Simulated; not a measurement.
# AsH− (doublet): CAM-B3LYP, wB97M-V over a scan of the distance As1–H2, aug-cc-pVDZ

How well do these functionals follow the top wave-function level for AsH− (doublet) over a scan of the distance As1–H2?

Program: an electronic-structure code, Gaussian basis. Level of theory: aug-cc-pVDZ, all electrons in the functionals. These are calculated values, not measurements.

The runs, in order: CAM-B3LYP, wB97M-V, at 1.260 Å; 1.414 Å; 1.548 Å; 1.662 Å; 1.870 Å; 2.178 Å; 2.489 Å; 2.861 Å; 3.320 Å; 4.263 Å; 5.233 Å.

1 further run of the same task is left out (for a known fault of the program). Runs told in other sessions of the task aren't counted.

**1. What is computed**

The geometry derives from a PBE0/def2-TZVPD stationary point (not a proven minimum). One bond is set to the value named and the two fragments are kept rigid. No spin-orbit coupling is included. The filled d shell of As may be among the frozen orbitals whatever the setting's name suggests.

2 atoms, charge -1, spin multiplicity 2.

Atoms are counted from 1 here; the program's logs count them from 0.

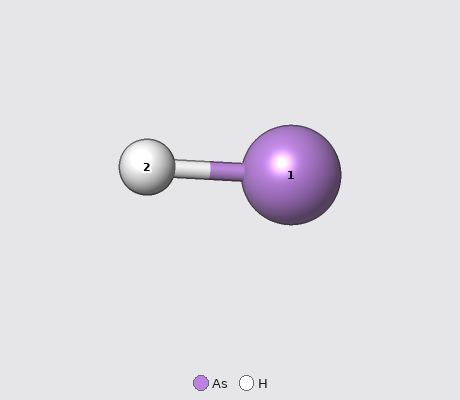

The geometry (arsenic purple, hydrogen white); atoms are numbered from 1 in the order of the file.

No dispersion term is added; wB97M-V holds VV10 nonlocal correlation.

The geometry shown and the zero of energy belong to the point 1.548 Å. The yardstick, FCI, and other wave-function levels (R restricted, U unrestricted, valence and pair active spaces) come from earlier runs.

**2. CAM-B3LYP, 1.260 Å**

File in.yaml:

```yaml
crystal:
  periodic: [false, false, false]
  atoms:
    - {symbol: As, position_ang: [0.000000, 0.000000, 0.000000]}
    - {symbol: H, position_ang: [0.000000, 0.000000, 1.260000]}
basis:
  gaussian: {orbitals: aug-cc-pVDZ}
total_charge: -1
magnetization: {spin_polarized: true, initial_magnetization: 1}
hamiltonian: {xc: {name: CAM-B3LYP}}
```

On the command line:

```console
dft run in.yaml --threads 1 --pin off --events-out ev --progress --plain --max-ram 4096MiB --backend cpu
```

Standard output:

```text
Functional definition: CAM-B3LYP
  name "CAM-B3LYP"
  cite "Yanai, Tew & Handy, Chem. Phys. Lett. 393, 51 (2004) doi:10.1016/j.cplett.2004.06.011"
  cite "Iikura, Tsuneda, Yanai & Hirao, J. Chem. Phys. 115, 3540 (2001) doi:10.1063/1.1383587"
  cite "Becke, Phys. Rev. A 38, 3098 (1988) doi:10.1103/PhysRevA.38.3098"
  cite "Lee, Yang & Parr, Phys. Rev. B 37, 785 (1988) doi:10.1103/PhysRevB.37.785"
  cite "Vosko, Wilk & Nusair, Can. J. Phys. 58, 1200 (1980) doi:10.1139/p80-159"
  parameter alpha = 0.19
  parameter beta = 0.46
  parameter omega = 0.33/bohr
  parameter ac = 0.81
  # Exact exchange under (alpha + beta erf(omega r))/r, Becke's under what is left of 1/r.
  exchange = (1 - alpha - beta)*b88_x + beta*b88_x_sr(omega) + alpha*exact_x + beta*exact_x_lr(omega)
  correlation = (1 - ac)*vwn5_c + ac*lyp_c
511 factors; integrals over basis functions are off by at most 2.8e-4 eV
195 factors; integrals over basis functions are off by at most 1.5e-5 eV
mean field evaluation 1: about -60858.1745 eV, gradient 8.9e0 eV
mean field evaluation 2: about -60858.4701 eV, gradient 5.9e0 eV
mean field evaluation 4: about -60858.6536 eV, gradient 1.5e-1 eV
mean field evaluation 8: about -60858.6542 eV, gradient 5.5e-3 eV
mean field -60858.65416706 eV, -2236.5142891621 hartree, gradient 4.2e-5 eV, S^2 0.754015; 0 other end points of the search recorded, 0 dependent functions left out
reference -60858.65424214 eV, -2236.5142919211 hartree; 18, 17 occupied and 27, 28 virtual orbitals, 511 factors
Total energy: -60858.65424214 eV, -2236.5142919211 hartree
```

Run time: 1.2 s. Hardware: 1 thread of AMD EPYC 7R13, shared host; peak memory 0.33 GiB.

From the report: ⟨S²⟩ of the determinant 0.754 (pure doublet: 0.75).

**3. CAM-B3LYP, 1.414 Å**

in.yaml, as its differences from that of step 2:

```diff
@@ -4,3 +4,3 @@
     - {symbol: As, position_ang: [0.000000, 0.000000, 0.000000]}
-    - {symbol: H, position_ang: [0.000000, 0.000000, 1.260000]}
+    - {symbol: H, position_ang: [0.000000, 0.000000, 1.414000]}
 basis:
```

Launched as before.

Standard output, cut to the lines that bear on the results:

```text
Functional definition: CAM-B3LYP
  name "CAM-B3LYP"
  cite "Yanai, Tew & Handy, Chem. Phys. Lett. 393, 51 (2004) doi:10.1016/j.cplett.2004.06.011"
  cite "Iikura, Tsuneda, Yanai & Hirao, J. Chem. Phys. 115, 3540 (2001) doi:10.1063/1.1383587"
  cite "Becke, Phys. Rev. A 38, 3098 (1988) doi:10.1103/PhysRevA.38.3098"
  cite "Lee, Yang & Parr, Phys. Rev. B 37, 785 (1988) doi:10.1103/PhysRevB.37.785"
  cite "Vosko, Wilk & Nusair, Can. J. Phys. 58, 1200 (1980) doi:10.1139/p80-159"
[...]
  # Exact exchange under (alpha + beta erf(omega r))/r, Becke's under what is left of 1/r.
[...]
509 factors; integrals over basis functions are off by at most 1.3e-3 eV
195 factors; integrals over basis functions are off by at most 1.2e-5 eV
[...]
mean field -60859.53032155 eV, -2236.5464872455 hartree, gradient 5.5e-5 eV, S^2 0.753959; 0 other end points of the search recorded, 0 dependent functions left out
reference -60859.53039674 eV, -2236.5464900087 hartree; 18, 17 occupied and 27, 28 virtual orbitals, 509 factors
Total energy: -60859.53039674 eV, -2236.5464900087 hartree
```

Run time: 1.1 s. Hardware: 1 thread of AMD EPYC 7R13, shared host; peak memory 0.33 GiB.

From the report: ⟨S²⟩ of the determinant 0.754 (pure doublet: 0.75).

**4. CAM-B3LYP, 1.548 Å**

in.yaml, as its differences from that of step 3:

```diff
@@ -4,3 +4,3 @@
     - {symbol: As, position_ang: [0.000000, 0.000000, 0.000000]}
-    - {symbol: H, position_ang: [0.000000, 0.000000, 1.414000]}
+    - {symbol: H, position_ang: [0.000000, 0.000000, 1.547800]}
 basis:
```

Launched as before.

Standard output, cut to the lines that bear on the results:

```text
Functional definition: CAM-B3LYP
  name "CAM-B3LYP"
  cite "Yanai, Tew & Handy, Chem. Phys. Lett. 393, 51 (2004) doi:10.1016/j.cplett.2004.06.011"
  cite "Iikura, Tsuneda, Yanai & Hirao, J. Chem. Phys. 115, 3540 (2001) doi:10.1063/1.1383587"
  cite "Becke, Phys. Rev. A 38, 3098 (1988) doi:10.1103/PhysRevA.38.3098"
  cite "Lee, Yang & Parr, Phys. Rev. B 37, 785 (1988) doi:10.1103/PhysRevB.37.785"
  cite "Vosko, Wilk & Nusair, Can. J. Phys. 58, 1200 (1980) doi:10.1139/p80-159"
[...]
  # Exact exchange under (alpha + beta erf(omega r))/r, Becke's under what is left of 1/r.
[...]
509 factors; integrals over basis functions are off by at most 1.1e-3 eV
195 factors; integrals over basis functions are off by at most 1.1e-5 eV
[...]
mean field -60859.70187992 eV, -2236.5527918996 hartree, gradient 5.9e-5 eV, S^2 0.753944; 0 other end points of the search recorded, 0 dependent functions left out
reference -60859.70195580 eV, -2236.5527946879 hartree; 18, 17 occupied and 27, 28 virtual orbitals, 509 factors
Total energy: -60859.70195580 eV, -2236.5527946879 hartree
```

It took 1.2 s on 1 thread of AMD EPYC 7R13, shared host; peak memory 0.33 GiB.

From the report: ⟨S²⟩ of the determinant 0.754 (pure doublet: 0.75).

**5. CAM-B3LYP, 1.662 Å**

in.yaml, as its differences from that of step 4:

```diff
@@ -4,3 +4,3 @@
     - {symbol: As, position_ang: [0.000000, 0.000000, 0.000000]}
-    - {symbol: H, position_ang: [0.000000, 0.000000, 1.547800]}
+    - {symbol: H, position_ang: [0.000000, 0.000000, 1.662000]}
 basis:
```

Launched as before.

Standard output, cut to the lines that bear on the results:

```text
Functional definition: CAM-B3LYP
  name "CAM-B3LYP"
  cite "Yanai, Tew & Handy, Chem. Phys. Lett. 393, 51 (2004) doi:10.1016/j.cplett.2004.06.011"
  cite "Iikura, Tsuneda, Yanai & Hirao, J. Chem. Phys. 115, 3540 (2001) doi:10.1063/1.1383587"
  cite "Becke, Phys. Rev. A 38, 3098 (1988) doi:10.1103/PhysRevA.38.3098"
  cite "Lee, Yang & Parr, Phys. Rev. B 37, 785 (1988) doi:10.1103/PhysRevB.37.785"
  cite "Vosko, Wilk & Nusair, Can. J. Phys. 58, 1200 (1980) doi:10.1139/p80-159"
[...]
  # Exact exchange under (alpha + beta erf(omega r))/r, Becke's under what is left of 1/r.
[...]
509 factors; integrals over basis functions are off by at most 1.1e-3 eV
194 factors; integrals over basis functions are off by at most 1.1e-5 eV
[...]
mean field -60859.61382418 eV, -2236.5495559108 hartree, gradient 4.9e-5 eV, S^2 0.753994; 0 other end points of the search recorded, 0 dependent functions left out
reference -60859.61390080 eV, -2236.5495587264 hartree; 18, 17 occupied and 27, 28 virtual orbitals, 509 factors
Total energy: -60859.61390080 eV, -2236.5495587264 hartree
```

Run time: 1.1 s. Hardware: 1 thread of AMD EPYC 7R13, shared host; peak memory 0.33 GiB.

From the report: ⟨S²⟩ of the determinant 0.754 (pure doublet: 0.75).

From 1.548 Å: +8.5 kJ/mol.

**6. CAM-B3LYP, 1.870 Å**

in.yaml, as its differences from that of step 5:

```diff
@@ -4,3 +4,3 @@
     - {symbol: As, position_ang: [0.000000, 0.000000, 0.000000]}
-    - {symbol: H, position_ang: [0.000000, 0.000000, 1.662000]}
+    - {symbol: H, position_ang: [0.000000, 0.000000, 1.870000]}
 basis:
```

The command is unchanged.

Standard output, cut to the lines that bear on the results:

```text
Functional definition: CAM-B3LYP
  name "CAM-B3LYP"
  cite "Yanai, Tew & Handy, Chem. Phys. Lett. 393, 51 (2004) doi:10.1016/j.cplett.2004.06.011"
  cite "Iikura, Tsuneda, Yanai & Hirao, J. Chem. Phys. 115, 3540 (2001) doi:10.1063/1.1383587"
  cite "Becke, Phys. Rev. A 38, 3098 (1988) doi:10.1103/PhysRevA.38.3098"
  cite "Lee, Yang & Parr, Phys. Rev. B 37, 785 (1988) doi:10.1103/PhysRevB.37.785"
  cite "Vosko, Wilk & Nusair, Can. J. Phys. 58, 1200 (1980) doi:10.1139/p80-159"
[...]
  # Exact exchange under (alpha + beta erf(omega r))/r, Becke's under what is left of 1/r.
[...]
509 factors; integrals over basis functions are off by at most 1.2e-3 eV
194 factors; integrals over basis functions are off by at most 1.4e-5 eV
[...]
mean field -60859.19025341 eV, -2236.5339899722 hartree, gradient 1.8e-5 eV, S^2 0.754531; 0 other end points of the search recorded, 0 dependent functions left out
reference -60859.19033187 eV, -2236.5339928555 hartree; 18, 17 occupied and 27, 28 virtual orbitals, 509 factors
Total energy: -60859.19033187 eV, -2236.5339928555 hartree
```

Wall time 1.1 s (1 thread of AMD EPYC 7R13, shared host); peak memory 0.33 GiB.

From the report: ⟨S²⟩ of the determinant 0.755 (pure doublet: 0.75).

From 1.548 Å: +49.4 kJ/mol.

**7. CAM-B3LYP, 2.178 Å**

in.yaml, as its differences from that of step 6:

```diff
@@ -4,3 +4,3 @@
     - {symbol: As, position_ang: [0.000000, 0.000000, 0.000000]}
-    - {symbol: H, position_ang: [0.000000, 0.000000, 1.870000]}
+    - {symbol: H, position_ang: [0.000000, 0.000000, 2.178000]}
 basis:
```

Same command.

Standard output, cut to the lines that bear on the results:

```text
Functional definition: CAM-B3LYP
  name "CAM-B3LYP"
  cite "Yanai, Tew & Handy, Chem. Phys. Lett. 393, 51 (2004) doi:10.1016/j.cplett.2004.06.011"
  cite "Iikura, Tsuneda, Yanai & Hirao, J. Chem. Phys. 115, 3540 (2001) doi:10.1063/1.1383587"
  cite "Becke, Phys. Rev. A 38, 3098 (1988) doi:10.1103/PhysRevA.38.3098"
  cite "Lee, Yang & Parr, Phys. Rev. B 37, 785 (1988) doi:10.1103/PhysRevB.37.785"
  cite "Vosko, Wilk & Nusair, Can. J. Phys. 58, 1200 (1980) doi:10.1139/p80-159"
[...]
  # Exact exchange under (alpha + beta erf(omega r))/r, Becke's under what is left of 1/r.
[...]
509 factors; integrals over basis functions are off by at most 1.0e-3 eV
194 factors; integrals over basis functions are off by at most 2.0e-5 eV
[...]
mean field -60858.39563192 eV, -2236.5047881708 hartree, gradient 3.0e-5 eV, S^2 0.761825; 4 other end points of the search recorded, 0 dependent functions left out
reference -60858.39571287 eV, -2236.5047911459 hartree; 18, 17 occupied and 27, 28 virtual orbitals, 509 factors
Total energy: -60858.39571287 eV, -2236.5047911459 hartree
```

Wall time 1.7 s (1 thread of AMD EPYC 7R13, shared host); peak memory 0.33 GiB.

From the report: ⟨S²⟩ of the determinant 0.762 (pure doublet: 0.75).

From 1.548 Å: +126.0 kJ/mol.

**8. CAM-B3LYP, 2.489 Å**

in.yaml, as its differences from that of step 7:

```diff
@@ -4,3 +4,3 @@
     - {symbol: As, position_ang: [0.000000, 0.000000, 0.000000]}
-    - {symbol: H, position_ang: [0.000000, 0.000000, 2.178000]}
+    - {symbol: H, position_ang: [0.000000, 0.000000, 2.489000]}
 basis:
```

Same command.

Standard output, cut to the lines that bear on the results:

```text
Functional definition: CAM-B3LYP
  name "CAM-B3LYP"
  cite "Yanai, Tew & Handy, Chem. Phys. Lett. 393, 51 (2004) doi:10.1016/j.cplett.2004.06.011"
  cite "Iikura, Tsuneda, Yanai & Hirao, J. Chem. Phys. 115, 3540 (2001) doi:10.1063/1.1383587"
  cite "Becke, Phys. Rev. A 38, 3098 (1988) doi:10.1103/PhysRevA.38.3098"
  cite "Lee, Yang & Parr, Phys. Rev. B 37, 785 (1988) doi:10.1103/PhysRevB.37.785"
  cite "Vosko, Wilk & Nusair, Can. J. Phys. 58, 1200 (1980) doi:10.1139/p80-159"
[...]
  # Exact exchange under (alpha + beta erf(omega r))/r, Becke's under what is left of 1/r.
[...]
509 factors; integrals over basis functions are off by at most 7.9e-4 eV
195 factors; integrals over basis functions are off by at most 2.1e-5 eV
[...]
mean field -60857.69600684 eV, -2236.4790774233 hartree, gradient 9.7e-6 eV, S^2 0.917474; 4 other end points of the search recorded, 0 dependent functions left out
reference -60857.69608920 eV, -2236.4790804501 hartree; 18, 17 occupied and 27, 28 virtual orbitals, 509 factors
Total energy: -60857.69608920 eV, -2236.4790804501 hartree
```

It took 2.2 s on 1 thread of AMD EPYC 7R13, shared host; peak memory 0.33 GiB.

From the report: ⟨S²⟩ of the determinant 0.917 (pure doublet: 0.75).

From 1.548 Å: +193.5 kJ/mol.

**9. CAM-B3LYP, 2.861 Å**

in.yaml, as its differences from that of step 8:

```diff
@@ -4,3 +4,3 @@
     - {symbol: As, position_ang: [0.000000, 0.000000, 0.000000]}
-    - {symbol: H, position_ang: [0.000000, 0.000000, 2.489000]}
+    - {symbol: H, position_ang: [0.000000, 0.000000, 2.861000]}
 basis:
```

Launched as before.

Standard output, cut to the lines that bear on the results:

```text
Functional definition: CAM-B3LYP
  name "CAM-B3LYP"
  cite "Yanai, Tew & Handy, Chem. Phys. Lett. 393, 51 (2004) doi:10.1016/j.cplett.2004.06.011"
  cite "Iikura, Tsuneda, Yanai & Hirao, J. Chem. Phys. 115, 3540 (2001) doi:10.1063/1.1383587"
  cite "Becke, Phys. Rev. A 38, 3098 (1988) doi:10.1103/PhysRevA.38.3098"
  cite "Lee, Yang & Parr, Phys. Rev. B 37, 785 (1988) doi:10.1103/PhysRevB.37.785"
  cite "Vosko, Wilk & Nusair, Can. J. Phys. 58, 1200 (1980) doi:10.1139/p80-159"
[...]
  # Exact exchange under (alpha + beta erf(omega r))/r, Becke's under what is left of 1/r.
[...]
509 factors; integrals over basis functions are off by at most 7.4e-4 eV
195 factors; integrals over basis functions are off by at most 2.7e-5 eV
[...]
mean field -60857.20089379 eV, -2236.4608823545 hartree, gradient 6.0e-6 eV, S^2 1.399123; 14 other end points of the search recorded, 0 dependent functions left out
reference -60857.20097707 eV, -2236.4608854150 hartree; 18, 17 occupied and 27, 28 virtual orbitals, 509 factors
Total energy: -60857.20097707 eV, -2236.4608854150 hartree
```

It took 9 s on 1 thread of AMD EPYC 7R13, shared host; peak memory 0.33 GiB.

From the report: ⟨S²⟩ of the determinant 1.399 (pure doublet: 0.75). The determinant of CAM-B3LYP (⟨S²⟩ 1.40) is far from a pure spin state, so its energy mixes those of several spin states; that is harmless only where they are near-degenerate.

From 1.548 Å: +241.3 kJ/mol.

**10. CAM-B3LYP, 3.320 Å**

in.yaml, as its differences from that of step 9:

```diff
@@ -4,3 +4,3 @@
     - {symbol: As, position_ang: [0.000000, 0.000000, 0.000000]}
-    - {symbol: H, position_ang: [0.000000, 0.000000, 2.861000]}
+    - {symbol: H, position_ang: [0.000000, 0.000000, 3.320000]}
 basis:
```

Launched as before.

Standard output, cut to the lines that bear on the results:

```text
Functional definition: CAM-B3LYP
  name "CAM-B3LYP"
  cite "Yanai, Tew & Handy, Chem. Phys. Lett. 393, 51 (2004) doi:10.1016/j.cplett.2004.06.011"
  cite "Iikura, Tsuneda, Yanai & Hirao, J. Chem. Phys. 115, 3540 (2001) doi:10.1063/1.1383587"
  cite "Becke, Phys. Rev. A 38, 3098 (1988) doi:10.1103/PhysRevA.38.3098"
  cite "Lee, Yang & Parr, Phys. Rev. B 37, 785 (1988) doi:10.1103/PhysRevB.37.785"
  cite "Vosko, Wilk & Nusair, Can. J. Phys. 58, 1200 (1980) doi:10.1139/p80-159"
[...]
  # Exact exchange under (alpha + beta erf(omega r))/r, Becke's under what is left of 1/r.
[...]
509 factors; integrals over basis functions are off by at most 9.0e-4 eV
195 factors; integrals over basis functions are off by at most 2.9e-5 eV
[...]
mean field -60856.93445761 eV, -2236.4510910054 hartree, gradient 4.0e-6 eV, S^2 1.696077; 15 other end points of the search recorded, 0 dependent functions left out
reference -60856.93454329 eV, -2236.4510941543 hartree; 18, 17 occupied and 27, 28 virtual orbitals, 509 factors
Total energy: -60856.93454329 eV, -2236.4510941543 hartree
```

Run time: 12 s. Hardware: 1 thread of AMD EPYC 7R13, shared host; peak memory 0.33 GiB.

From the report: ⟨S²⟩ of the determinant 1.696 (pure doublet: 0.75). The determinant of CAM-B3LYP (⟨S²⟩ 1.70) is far from a pure spin state, so its energy mixes those of several spin states; that is harmless only where they are near-degenerate.

From 1.548 Å: +267.0 kJ/mol.

**11. CAM-B3LYP, 4.263 Å**

in.yaml, as its differences from that of step 10:

```diff
@@ -4,3 +4,3 @@
     - {symbol: As, position_ang: [0.000000, 0.000000, 0.000000]}
-    - {symbol: H, position_ang: [0.000000, 0.000000, 3.320000]}
+    - {symbol: H, position_ang: [0.000000, 0.000000, 4.263000]}
 basis:
```

The command is unchanged.

Standard output, cut to the lines that bear on the results:

```text
Functional definition: CAM-B3LYP
  name "CAM-B3LYP"
  cite "Yanai, Tew & Handy, Chem. Phys. Lett. 393, 51 (2004) doi:10.1016/j.cplett.2004.06.011"
  cite "Iikura, Tsuneda, Yanai & Hirao, J. Chem. Phys. 115, 3540 (2001) doi:10.1063/1.1383587"
  cite "Becke, Phys. Rev. A 38, 3098 (1988) doi:10.1103/PhysRevA.38.3098"
  cite "Lee, Yang & Parr, Phys. Rev. B 37, 785 (1988) doi:10.1103/PhysRevB.37.785"
  cite "Vosko, Wilk & Nusair, Can. J. Phys. 58, 1200 (1980) doi:10.1139/p80-159"
[...]
  # Exact exchange under (alpha + beta erf(omega r))/r, Becke's under what is left of 1/r.
[...]
509 factors; integrals over basis functions are off by at most 6.9e-4 eV
195 factors; integrals over basis functions are off by at most 3.9e-5 eV
[...]
mean field -60856.73345710 eV, -2236.4437043730 hartree, gradient 5.2e-6 eV, S^2 1.781891; 7 other end points of the search recorded, 0 dependent functions left out
reference -60856.73355041 eV, -2236.4437078021 hartree; 18, 17 occupied and 27, 28 virtual orbitals, 509 factors
Total energy: -60856.73355041 eV, -2236.4437078021 hartree
```

Wall time 7 s (1 thread of AMD EPYC 7R13, shared host); peak memory 0.33 GiB.

From the report: ⟨S²⟩ of the determinant 1.782 (pure doublet: 0.75). The determinant of CAM-B3LYP (⟨S²⟩ 1.78) is far from a pure spin state, so its energy mixes those of several spin states; that is harmless only where they are near-degenerate.

From 1.548 Å: +286.4 kJ/mol.

**12. CAM-B3LYP, 5.233 Å**

in.yaml, as its differences from that of step 11:

```diff
@@ -4,3 +4,3 @@
     - {symbol: As, position_ang: [0.000000, 0.000000, 0.000000]}
-    - {symbol: H, position_ang: [0.000000, 0.000000, 4.263000]}
+    - {symbol: H, position_ang: [0.000000, 0.000000, 5.233000]}
 basis:
```

Same command.

Standard output, cut to the lines that bear on the results:

```text
Functional definition: CAM-B3LYP
  name "CAM-B3LYP"
  cite "Yanai, Tew & Handy, Chem. Phys. Lett. 393, 51 (2004) doi:10.1016/j.cplett.2004.06.011"
  cite "Iikura, Tsuneda, Yanai & Hirao, J. Chem. Phys. 115, 3540 (2001) doi:10.1063/1.1383587"
  cite "Becke, Phys. Rev. A 38, 3098 (1988) doi:10.1103/PhysRevA.38.3098"
  cite "Lee, Yang & Parr, Phys. Rev. B 37, 785 (1988) doi:10.1103/PhysRevB.37.785"
  cite "Vosko, Wilk & Nusair, Can. J. Phys. 58, 1200 (1980) doi:10.1139/p80-159"
[...]
  # Exact exchange under (alpha + beta erf(omega r))/r, Becke's under what is left of 1/r.
[...]
509 factors; integrals over basis functions are off by at most 3.4e-4 eV
195 factors; integrals over basis functions are off by at most 3.9e-5 eV
[...]
mean field -60856.65411763 eV, -2236.4407887012 hartree, gradient 3.1e-6 eV, S^2 1.780899; 7 other end points of the search recorded, 0 dependent functions left out
reference -60856.65421681 eV, -2236.4407923461 hartree; 18, 17 occupied and 27, 28 virtual orbitals, 509 factors
Total energy: -60856.65421681 eV, -2236.4407923461 hartree
```

Run time: 6 s. Hardware: 1 thread of AMD EPYC 7R13, shared host; peak memory 0.33 GiB.

From the report: ⟨S²⟩ of the determinant 1.781 (pure doublet: 0.75). The determinant of CAM-B3LYP (⟨S²⟩ 1.78) is far from a pure spin state, so its energy mixes those of several spin states; that is harmless only where they are near-degenerate.

From 1.548 Å: +294.1 kJ/mol.

**13. wB97M-V, 1.260 Å**

File in.yaml:

```yaml
crystal:
  periodic: [false, false, false]
  atoms:
    - {symbol: As, position_ang: [0.000000, 0.000000, 0.000000]}
    - {symbol: H, position_ang: [0.000000, 0.000000, 1.260000]}
basis:
  gaussian: {orbitals: aug-cc-pVDZ}
total_charge: -1
magnetization: {spin_polarized: true, initial_magnetization: 1}
hamiltonian: {xc: {name: wB97M-V}}
output: {forces: true, orbitals: {seedname: orbitals}}
```

Same command.

Standard output, cut to the lines that bear on the results:

```text
Functional definition: wB97M-V
  name "wB97M-V"
  cite "Mardirossian & Head-Gordon, J. Chem. Phys. 144, 214110 (2016) doi:10.1063/1.4952647"
  cite "Becke, J. Chem. Phys. 107, 8554 (1997) doi:10.1063/1.475007"
  cite "Vydrov & Van Voorhis, J. Chem. Phys. 133, 244103 (2010) doi:10.1063/1.3521275"
  # Of w^i u^j: cxij and so on, Table III.
[...]
  gx(w, u) = 1 - cx + cx01*u + cx10*w
  gss(w, u) = css00 + css04*u^4 + css10*w + css20*w^2 + css43*w^4*u^3
  gos(w, u) = cos00 + cos10*w + (cos20 + cos21*u)*w^2 + (cos60 + cos61*u)*w^6
[...]
      + integral(e_c_pw_mod_opposite_spin*gos(b97_w_opposite, b97_u_opposite)) + vv10(b, c)
511 factors; integrals over basis functions are off by at most 2.8e-4 eV
179 factors; integrals over basis functions are off by at most 3.0e-5 eV
[...]
mean field -60851.80973153 eV, -2236.2627607955 hartree, gradient 6.5e-5 eV, S^2 0.753590; 0 other end points of the search recorded, 0 dependent functions left out
[...]
reference -60851.80976353 eV, -2236.2627619716 hartree; 18, 17 occupied and 27, 28 virtual orbitals, 511 factors
Total energy: -60851.80976353 eV, -2236.2627619716 hartree
Atom 0 at     0.000000     0.000000     0.000000 Å, force    -0.000000    -0.000000    -9.184672 eV/Å
Atom 1 at     0.000000     0.000000     1.260000 Å, force     0.000000     0.000000     9.184672 eV/Å
Dipole moment:     0.000000     0.000000     0.126106 e Å
```

Run time: 3.3 s. Hardware: 1 thread of AMD EPYC 7R13, shared host; peak memory 0.33 GiB.

From the report: ⟨S²⟩ of the determinant 0.754 (pure doublet: 0.75).

(Continued in part 2 of 2.)
